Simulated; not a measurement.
## Bands by layer and vacuum level of bilayer CuTe

Aim: the bands that angle-resolved photoemission would see on bilayer CuTe, and the vacuum level.

Program: an electronic-structure code. Level of theory: DFT, PBEsol, plane-wave PAW, default files, scalar-relativistic, in the first sound run; inputs show where later runs differ. Results are calculated unless marked as measured.

### 1. The starting structure

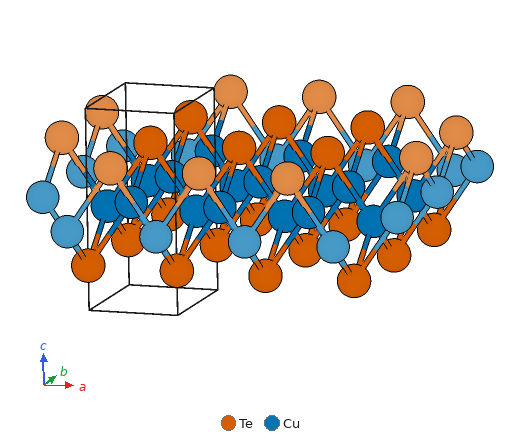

Start, viewed slightly off an axis; tellurium orange, copper blue. 3×2×1 cells are drawn. Some periodic images of atoms are drawn too.

### 2. The crystal that the slab is cut from

The crystal itself, as given and without relaxation, is the reference for what the surface changes.

input.yaml

```yaml
crystal:
  lattice:
    - [3.155, 0.0, 0.0]
    - [0.0, 4.092, 0.0]
    - [0.0, 0.0, 6.956]
  atoms:
    - { symbol: Te, position: [0.5, 0.5, 0.7787] }
    - { symbol: Te, position: [0.0, 0.0, 0.2213] }
    - { symbol: Cu, position: [0.5, 0.0, 0.5473] }
    - { symbol: Cu, position: [0.0, 0.5, 0.4527] }
kpoints:
  mp_grid: { grid: [8, 6, 4] }
scf:
  occupations: { method: fermi_dirac, width: 0.02 }
  n_extra_bands: 4
hamiltonian:
  xc: pbesol
  pseudopotentials: { kind: paw }
output:
  forces: true
  stress: true
```

Started as:

```bash
$ dft run input.yaml --threads 8 --pin off --max-ram 20480MiB --backend cpu --events-out ev --progress --plain --runs-dir out
```

Numbers of over 12 decimals in the logs are rounded to 6 here.

What it wrote:

```text
scf.n_extra_bands = 4 over 35 filled bands (N_el = 70.0): the run solves 39 bands
Engine: dft, aarch64-unknown-linux-gnu
Pseudopotentials: kind: paw
Pseudopotential: Te, paw, valence charge 16, recommended cutoff 420 eV (normal), Te.paw
Pseudopotential: Cu, paw, valence charge 19, recommended cutoff 420 eV (normal), Cu.paw
Functional definition: PBEsol
  exchange = pbesol_x
  correlation = pbesol_c
Crystal: 4 atoms, lattice volume = 89.804 Å³
Basis set: ecut = 420 eV, 1773 PW (Γ), exchange–correlation on 48×60×96 points (8 copies of the dense FFT grid, shifted against one another)
Bands: 39, of which v1, the nominal top of the filled ones, is band 35 counted from 1 (34 counted from 0)
Symmetry: 8 space group operations
Space group: Pmmn (ITA 59), of the structure as read, at distance tolerance 4.5e-5 Å
k-points: 60 of 192
Non-local potential: Te, projectors of the file, l = 0: 2, l = 1: 2, l = 2: 2, l = 3: 2
Non-local potential: Cu, projectors of the file, l = 0: 3, l = 1: 2, l = 2: 3, l = 3: 1
PAW form: soft (Blöchl's): semilocal exchange-correlation on the pseudo side does not see the compensation charge
PAW frozen core: Te, regenerated for the run's functional, and the local potential with it (the file was generated under x = pbe(κ = 0.804, μ = 0.219515), c = pbe(β = 0.066725))
PAW frozen core: Cu, regenerated for the run's functional, and the local potential with it (the file was generated under x = pbe(κ = 0.804, μ = 0.219515), c = pbe(β = 0.066725))
PAW one-centre angular grid: Te, 590 points (default); XC on 64 Gauss nodes
PAW one-centre angular grid: Cu, 590 points (default); XC on 64 Gauss nodes
Initial density: superposition of atomic densities (neutral atoms: chi_scale 0, normalization atom), corrected by the library's trained network
Initial wavefunctions: pseudopotential atomic-orbital guess
Functional: x = pbesol(κ = 0.804, μ = 0.123457), c = pbesol(β = 0.046)
SCF iter   1: F=—  HF=-26980.791598 eV  |F-HF|=—  |Δ(HF+E_count)|=         —  Δρ=1.16e-2  dr2=7.90e-2  ethr=1.77e-3  ⟨swp⟩=6.9  Hψ=9195  notcnv=0
preconditioner: auto → LDOS  [metal: Δε(μ)=0.045 eV  Ē_g=6.901 eV  σ=0.020 eV  W_gap=0.49  n_scr=24 (ndim 8)  ℏωp=22.8 eV  f_vac=0.072  D(μ)=1.87/eV (n_scr^D=10)  β→1.0]
SCF iter   2: F=—  HF=-26980.816446 eV  |F-HF|=—  |Δ(HF+E_count)|=   2.48e-2  Δρ=1.53e-2  dr2=1.21e-1  ethr=1.13e-4  ⟨swp⟩=2.9  Hψ=5252  notcnv=0  defer=20
SCF iter   3: F=—  HF=-26980.781876 eV  |F-HF|=—  |Δ(HF+E_count)|=   3.46e-2  Δρ=6.13e-3  dr2=1.99e-2  ethr=1.13e-4  ⟨swp⟩=3.0  Hψ=4794  notcnv=0  defer=20
SCF iter   4: F=—  HF=-26980.777202 eV  |F-HF|=—  |Δ(HF+E_count)|=   4.67e-3  Δρ=1.90e-3  dr2=1.98e-3  ethr=2.85e-5  ⟨swp⟩=2.0  Hψ=3750  notcnv=0  defer=20
SCF iter   5: F=—  HF=-26980.776784 eV  |F-HF|=—  |Δ(HF+E_count)|=   4.18e-4  Δρ=3.26e-4  dr2=6.61e-5  ethr=2.83e-6  ⟨swp⟩=2.0  Hψ=3127  notcnv=0  defer=20
SCF iter   6: F=—  HF=-26980.776785 eV  |F-HF|=—  |Δ(HF+E_count)|=   6.26e-7  Δρ=6.26e-5  dr2=3.44e-6  ethr=9.44e-8  ⟨swp⟩=2.0  Hψ=3231  notcnv=0  defer=20
SCF iter   7: F=-26980.776785 eV  HF=-26980.776785 eV  |F-HF|=2.30e-8  |Δ(HF+E_count)|=   1.63e-7  Δρ=8.21e-6  dr2=9.01e-8  ethr=1.43e-10  ⟨swp⟩=3.9  Hψ=10316  notcnv=0
SCF 1 converged in 7 iterations: F = -26980.776785 eV  dr2 = 9.01e-8
  greatest PAW one-centre occupation: 1.000 electrons in one spin orbital (limit 2), on the Cu atom at site 3 (counted from 0), in its partial waves of l = 0
SCF converged after 7 iterations
Free energy (F): -26980.776785 eV
Harris-Foulkes:  -26980.776785 eV  (|F-HF|=2.30e-8)
Internal energy: -26980.774313 eV  (E = F + TS)
E sigma→0 (E₀):  -26980.775549 eV
Entropy (-TS):   -0.002471 eV (-0.618 meV/atom)
Fermi energy:    10.878828 eV
--- Per-component energies (eV) ---
  E_band       = -1396.084118
  E_kinetic    = 961.863026
  E_local      = -15236.640836  (includes V_loc(G=0)·N_el)
  E_nonlocal   = 178.263345
  E_hartree    = 7407.333987
  E_xc         = -423.330227
  E_vxc        = -437.179660  (∫ρ·V_xc dr)
  E_paw        = -12431.717294  (= ΣΔE_a)
  E_vpaw       = -1677.041900  (= ΣTr[D̂ρ^β])
  E_aug_tail   = 0.000170  (compensation charges beyond the density's cutoff)
  E_ewald      = -7437.708518
  E_core_change = 1.162035  (= ΣΔE_core)
  E_smearing   = -0.002471  (= −TS)
  E_closure    = 0.000000  (closes the sum)
  Σ components = -26980.776785   (vs F -26980.776785, Δ=0.00e0)
--- Forces (eV/Å), atoms counted from 1 ---
  atom   1  Te    -0.00000000     0.00000000    -0.28924064
  atom   2  Te     0.00000000     0.00000000     0.28924064
  atom   3  Cu     0.00000000     0.00000000    -0.12130677
  atom   4  Cu    -0.00000000     0.00000000     0.12130677
  max |Σ_I F_I| component: 0.00e0 eV/Å
--- Stress (GPa, compression-positive) ---
       -2.913713       0.000000      -0.000000
        0.000000      -3.213525      -0.000000
       -0.000000      -0.000000      -2.202152
  P = ⅓ Tr σ = -2.7765 GPa (-27.765 kbar)
```

Run time: 2.9 s. Hardware: 8 threads of Arm Neoverse N1, shared host; peak memory 0.57 GiB.

The column dr2 measures how far the density is from self-consistency, as an energy; F and HF (Harris–Foulkes) agree once it is small.

Numbers from this step:

* free energy: -26980.7768 eV
* energy at zero smearing: -26980.7755 eV
* smearing term TS: 0.002471 eV
* Fermi energy: 10.88 eV
* symmetry operations: 8
* pressure: -2.776 GPa

Forces of up to 0.29 eV/Å remain, so this geometry is not at rest at this level. At -2.8 GPa the cell is away from the equilibrium volume of this level: left free, it would shrink.

### 3. Relaxing the atoms

System of this step: CuTe. The cell holds 8 atoms: 4 Te and 4 Cu. Cell: a = 3.155 Å, b = 4.092 Å, c = 25.833 Å, α = 90.0°, β = 90.0°, γ = 90.0°. It derives from CuTe. How the cell was made: sheets cut from a layered crystal; 2 sheets. Regions: L1, 1 atom (1 Te); L2, 1 atom (1 Cu); L3, 1 atom (1 Cu); mid, 2 atoms (2 Te); rest, 3 atoms (2 Cu and 1 Te). Vacuum lies along c.

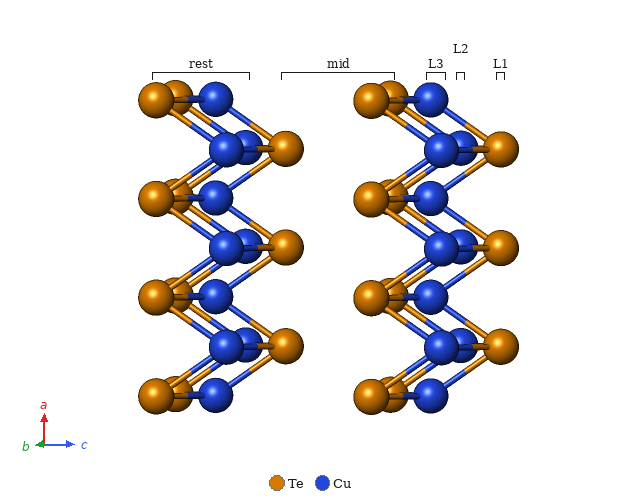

The cell of this step (tellurium orange, copper blue). 3×1×1 cells are drawn. Some periodic images of atoms are drawn too.

The cut or typed positions aren't at rest, and spectra shift with geometry, so the relaxation comes first. A dispersion term is on, which sets the spacing of the sheets.

input.yaml

```yaml
crystal:
  lattice:
    - [3.155, 0.0, 0.0]
    - [0.0, 4.092, 0.0]
    - [0.0, 0.0, 25.8332744]
  atoms:
    - { symbol: Te, position: [0.5, 0.5, 0.709676757] }
    - { symbol: Cu, position: [0.5, 0.0, 0.647368806] }
    - { symbol: Cu, position: [0.0, 0.5, 0.621896325] }
    - { symbol: Te, position: [0.0, 0.0, 0.559588373] }
    - { symbol: Te, position: [0.5, 0.5, 0.440411627] }
    - { symbol: Cu, position: [0.5, 0.0, 0.378103675] }
    - { symbol: Cu, position: [0.0, 0.5, 0.352631194] }
    - { symbol: Te, position: [0.0, 0.0, 0.290323243] }
kpoints:
  mp_grid: { grid: [8, 6, 1] }
scf:
  occupations: { method: fermi_dirac, width: 0.02 }
  n_extra_bands: 8
hamiltonian:
  xc: pbesol
  pseudopotentials: { kind: paw }
  dispersion: d3bj
output:
  forces: true
  write_potential: true
  volumetric_format: []
relax:
  f_tol: 0.03
  max_steps: 45
```

What it wrote:

```text
[...]
Crystal: 8 atoms, lattice volume = 333.514 Å³
Basis set: ecut = 420 eV, 6561 PW (Γ), exchange–correlation on 48×60×360 points (8 copies of the dense FFT grid, shifted against one another)
Bands: 78, of which v1, the nominal top of the filled ones, is band 70 counted from 1 (69 counted from 0)
Symmetry: 8 space group operations
[...]
k-points: 20 of 48
[...]
SCF iter   1: F=—  HF=-53964.346859 eV  |F-HF|=—  |Δ(HF+E_count)|=         —  Δρ=8.38e-3  dr2=1.82e-1  ethr=1.77e-3  ⟨swp⟩=8.2  Hψ=6700  notcnv=0  defer=1
[...]
SCF iter   7: F=-53964.311875 eV  HF=-53964.311877 eV  |F-HF|=1.27e-6  |Δ(HF+E_count)|=   1.67e-6  Δρ=3.19e-5  dr2=4.54e-6  ethr=1.61e-8  ⟨swp⟩=12.0  Hψ=15116  notcnv=0
SCF 1 converged in 7 iterations: F = -53964.311875 eV  dr2 = 4.54e-6
[...]
relax step   1: F+E_penalty+E_count = -53964.31187533 eV  Δ(F+E_penalty+E_count) = +0.000e0 eV  max|allowed force component| = 4.193e-1 eV/Å  Δτ_max = 0.0000 Å  (7 SCF iters, dr2 threshold 2.25e-5 eV, accepted)
[...]
iter 1 solved again at ethr=2.05e-4 eV; its pass at ethr=3.10e-3 eV (dr2=2.88e-1 eV) is discarded
[...]
SCF iter   7: F=-53964.411444 eV  HF=-53964.411450 eV  |F-HF|=5.76e-6  |Δ(HF+E_count)|=   2.98e-6  Δρ=4.16e-5  dr2=7.07e-6  ethr=7.85e-9  ⟨swp⟩=10.2  Hψ=13302  notcnv=0
SCF 2 converged in 7 iterations: F = -53964.411444 eV  dr2 = 7.07e-6
relax step   2: F+E_penalty+E_count = -53964.41144392 eV  Δ(F+E_penalty+E_count) = -9.957e-2 eV  max|allowed force component| = 1.533e-1 eV/Å  Δτ_max = 0.1928 Å  (7 SCF iters, dr2 threshold 1.10e-5 eV, accepted)
[...]
SCF iter   9: F=-53964.443154 eV  HF=-53964.443153 eV  |F-HF|=7.28e-7  |Δ(HF+E_count)|=   1.46e-6  Δρ=3.68e-6  dr2=2.98e-8  ethr=1.05e-9  ⟨swp⟩=10.7  Hψ=11534  notcnv=0
SCF 3 converged in 9 iterations: F = -53964.443154 eV  dr2 = 2.98e-8
[...]
relax step   3: F+E_penalty+E_count = -53964.44315383 eV  Δ(F+E_penalty+E_count) = -3.171e-2 eV  max|allowed force component| = 2.292e-1 eV/Å  Δτ_max = 0.1908 Å  (9 SCF iters, dr2 threshold 1.47e-6 eV, accepted)
[...]
relax step   4: F+E_penalty+E_count = -53964.45086208 eV  Δ(F+E_penalty+E_count) = -7.708e-3 eV  max|allowed force component| = 1.546e-2 eV/Å  Δτ_max = 0.0418 Å  (5 SCF iters, dr2 threshold 7.02e-6 eV, accepted)
[...]
SCF iter   4: F=-53964.450864 eV  HF=-53964.450864 eV  |F-HF|=1.47e-8  |Δ(HF+E_count)|=   1.01e-7  Δρ=3.89e-6  dr2=4.36e-8  ethr=7.14e-11  ⟨swp⟩=8.2  Hψ=11984  notcnv=0
SCF 5 converged in 4 iterations: F = -53964.450864 eV  dr2 = 4.36e-8
relax step   5: F+E_penalty+E_count = -53964.45086392 eV  Δ(F+E_penalty+E_count) = -1.841e-6 eV  max|allowed force component| = 1.542e-2 eV/Å  Δτ_max = 0.0000 Å  (4 SCF iters, accepted)
NSCF: frozen V_eff on 20 k-points
the band table was solved once a step of the walk had ended and its energy, with any forces and stress, was formed, with the checks that follow a solve (7717 applications of the Hamiltonian). They found nothing against the state; the energy, forces and stress were not computed again (output.eigenvalues in the input reference)
WARN: The input density's exchange-correlation potential varies sharply where the density is thin. Do not read a vacuum level from v_tot or v_xc, or from such a field of the output density. On a cell that repeats whose density bears no net charge and no dipole along the vacuum's axis use v_es (v_loc + v_h of the components); under efield.dipole_correction with no amplitude use v_es + v_field, which holds any external [...]
SCF converged after 4 iterations
Free energy (F): -53964.450864 eV
[...]
Internal energy: -53964.448575 eV  (E = F + TS)
E sigma→0 (E₀):  -53964.449719 eV
Entropy (-TS):   -0.002289 eV (-0.286 meV/atom)
Fermi energy:    3.750937 eV
[...]
--- Forces (eV/Å), atoms counted from 1 ---
  atom   1  Te    -0.00000000     0.00000000     0.00236458
  atom   2  Cu    -0.00000000    -0.00000000    -0.00693081
  atom   3  Cu    -0.00000000     0.00000000    -0.00244207
  atom   4  Te     0.00000000     0.00000000     0.01541796
  atom   5  Te    -0.00000000    -0.00000000    -0.01541796
  atom   6  Cu     0.00000000    -0.00000000     0.00244207
  atom   7  Cu     0.00000000     0.00000000     0.00693081
  atom   8  Te     0.00000000    -0.00000000    -0.00236458
  max |Σ_I F_I| component: 8.67e-19 eV/Å
--- Band table (eV; the first three rows and the last of 20) ---
  k-point 0: bands = [... 66 lower, 3.4189, 4.0646, 5.3953, 5.7490, 5.7809, 5.9700, 6.2292, 6.5885, ... 4 higher]
  k-point 1: bands = [... 66 lower, 3.0363, 3.1591, 5.6085, 5.9745, 6.3050, 6.6441, 6.7539, 7.0081, ... 4 higher]
  k-point 2: bands = [... 66 lower, 2.2557, 2.4447, 6.1029, 6.1105, 6.3467, 6.3819, 6.7431, 6.9232, ... 4 higher]
  k-point 19: bands = [... 66 lower, 2.0870, 2.0870, 2.1332, 2.1332, 2.3605, 2.3605, 6.2831, 6.2831, ... 4 higher]
--- Relaxed structure (5 steps of the walk, 5 accepted, 0 SCFs on fresh bases) ---
  F+E_penalty+E_count = -53964.45086392 eV   max|allowed force component| = 1.542e-2 eV/Å
  atoms:
    - { symbol: Te, position: [0.5, 0.500000, 0.696560] }
    - { symbol: Cu, position: [0.5, 0, 0.634799] }
    - { symbol: Cu, position: [0, 0.500000, 0.612561] }
    - { symbol: Te, position: [0, 0, 0.551178] }
    - { symbol: Te, position: [0.5, 0.500000, 0.448822] }
    - { symbol: Cu, position: [0.5, 0, 0.387439] }
    - { symbol: Cu, position: [0, 0.500000, 0.365201] }
    - { symbol: Te, position: [0, 0, 0.303440] }
```

Elapsed: 34 s, on 8 threads; peak memory 1.5 GiB; 4.4 min of CPU time.

Step by step:

| step | energy less that of the first step (eV) | largest force component (eV/Å) |
| --- | --- | --- |
| 1 | 0.0000 | 0.4193 |
| 2 | -0.0996 | 0.1533 |
| 3 | -0.1313 | 0.2292 |
| 4 | -0.1390 | 0.0155 |
| 5 | -0.1390 | 0.0154 |

The run keeps the 8 symmetry operations that it works with, so distortions that break them were not tested.

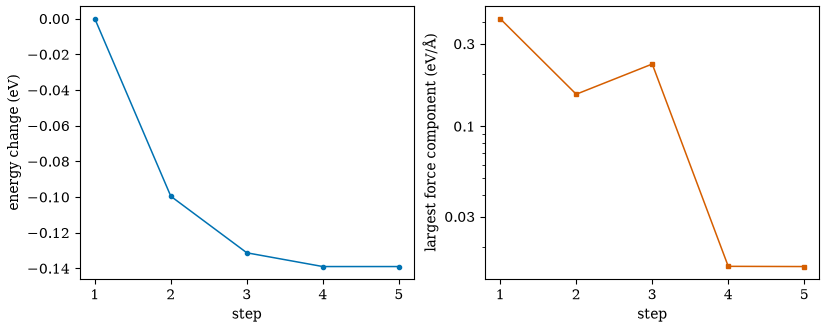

Energy and largest force along the relaxation.

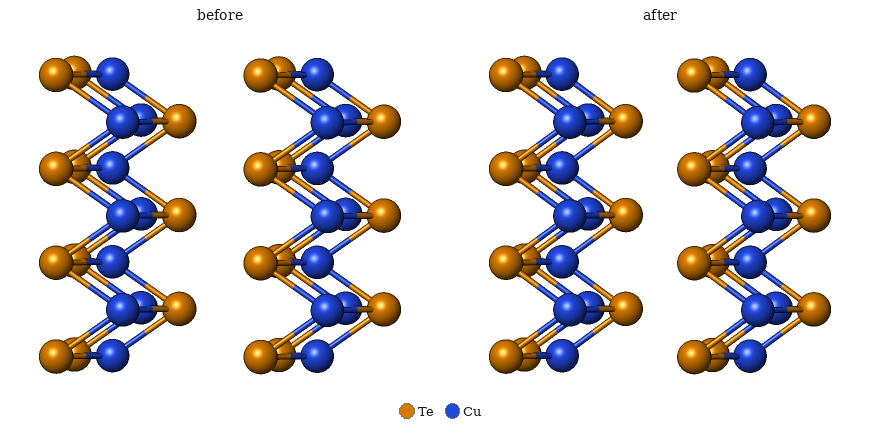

The structure before and after the relaxation, drawn at the same scale.

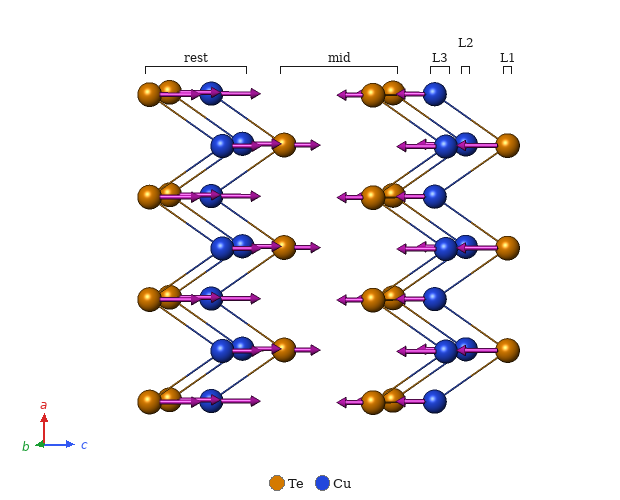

Displacements in the relaxation, exaggerated; the longest in the cell stands for 0.34 Å. 3×1×1 cells are drawn. Some periodic images of atoms are drawn too.

The atoms that moved most (Å):

| atom | dx | dy | dz | length |
| --- | --- | --- | --- | --- |
| Te1 | 0.000 | 0.000 | -0.339 | 0.339 |
| Te8 | 0.000 | 0.000 | 0.339 | 0.339 |
| Cu7 | 0.000 | 0.000 | 0.325 | 0.325 |
| Cu2 | 0.000 | 0.000 | -0.325 | 0.325 |
| Cu6 | 0.000 | 0.000 | 0.241 | 0.241 |
| Cu3 | 0.000 | 0.000 | -0.241 | 0.241 |
| Te4 | 0.000 | 0.000 | -0.217 | 0.217 |
| Te5 | 0.000 | 0.000 | 0.217 | 0.217 |

Numbers from this step:

```
free energy               : -53964.4509 eV
energy at zero smearing   : -53964.4497 eV
smearing term TS          : 0.002289 eV
Fermi energy              : 3.751 eV
work function, upper face : 4.592 eV
work function, lower face : 4.592 eV
```

The relaxation ends 17 meV an atom lower, with a largest force component of 0.015 eV/Å.

(Continued in part 2 of 4.)

[Logs are printed without paths, hosts, clocks, repeated set-up lines and the standing remarks that a program may print on its own settings, such as how far it seeks lower states.]

[Hosts, paths, dates, database ids (printed as entryN), source tags and the programs' standing remarks are cut or masked in the printed files.]

[Maps of the electrostatic potential energy from the program leave out the sawtooth potential of an applied field or a dipole correction, so their vacuum need not be flat; work functions include it.]
